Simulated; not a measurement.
# InPd₃: crystal structure

InPd₃ in the tetragonal space group I4/mmm; a = 4.051 Å and c = 15.244 Å. Cell and atoms were relaxed with PBEsol.

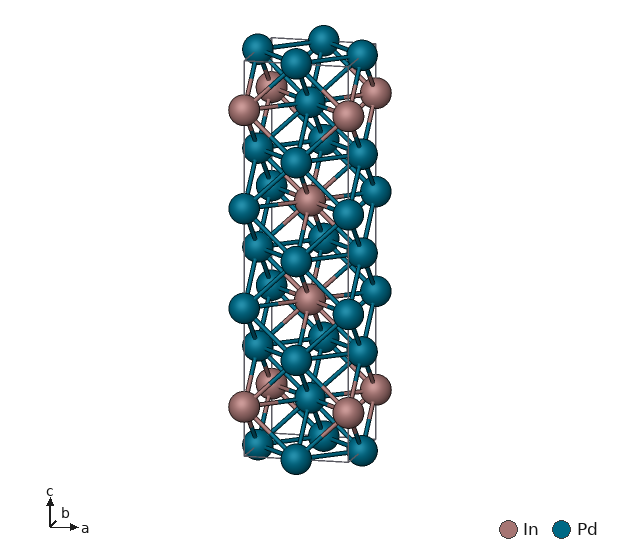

Thin lines mark the conventional cell.

Each In has twelve Pd neighbours, 2.78–2.86 Å away, at the corners of a cuboctahedron. Around each Pd lie eight Pd and four In, at the corners of a cuboctahedron, 2.77–2.86 Å away.

With 4 formula units in a cell of 250.1 Å³ the density is 11.53 g/cm³. The structure is taken as given: this run doesn't tell whether it is the form that the compound takes at room conditions.

Cost of the run (cell relaxation, PBEsol, InPd3, 8 atoms, k-mesh 13×13×13, cutoff 420 eV): 8.8 min of wall time on 1 thread of Arm Neoverse V1, shared host.
